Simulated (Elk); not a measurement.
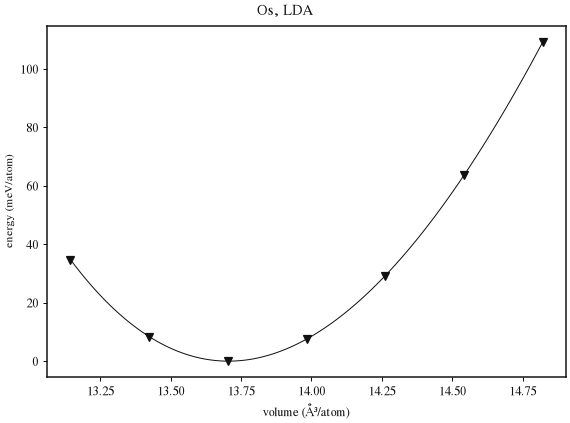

Plotted: energy against volume for Os, space group P6_3/mmc (No. 194).

Starting cell:
```
CELL_PARAMETERS angstrom
2.73410 0.00000 0.00000
-1.36705 2.36780 0.00000
0.00000 0.00000 4.31970
ATOMIC_POSITIONS crystal
Os 0.66667 0.33333 0.75000
Os 0.33333 0.66667 0.25000
```

Method: all-electron LAPW DFT, no spin polarisation; energies at scaled volumes of the given cell, shape and fractions fixed, counted from the fit's minimum, third-order Birch-Murnaghan fit (Elk 11.2.3 (patched build)). Level: LDA.

k mesh 11×11×6; occupations Fermi–Dirac; smearing width 0.05 eV; potentials APW+lo converged; program settings rgkmax 10.

This calculation gives: equilibrium volume 13.71 Å³/atom and bulk modulus 447 GPa.

Now the level changes from LDA to PBE. The second calculation uses k mesh 11×11×6. Predict the effect.

The equilibrium volume rises from 13.71 to 14.28 Å³/atom (+4.2 %) and the bulk modulus falls from 447 to 396 GPa (−11 %). As usual, the local density approximation binds more tightly than this gradient-corrected functional.

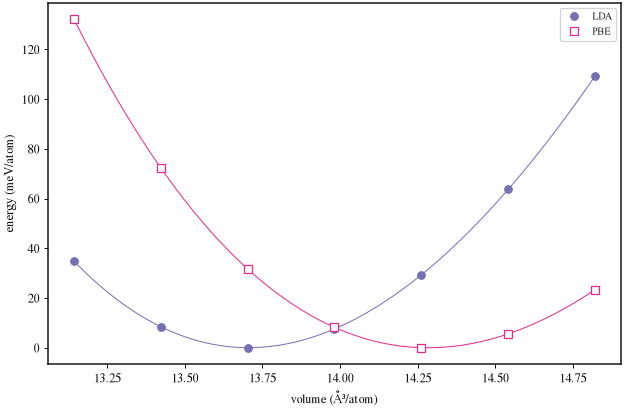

The two results together.

For both, limits of the calculation: shape and atomic fractions are frozen while scaling, which makes layered, chain and framework solids too stiff.

V0 and the bulk modulus come from third-order Birch–Murnaghan fits.

Wall times with 2 atoms in the input: PBE single point, 4.6 min on 4 threads of Arm Neoverse V2; LDA equation of state, 5.7 min on 4 threads of Arm Neoverse V1. Launch command: `OMP_NUM_THREADS=4 elk`. The times give a sense of scale, and aren't a controlled comparison. The hosts were shared, so the times are rough.
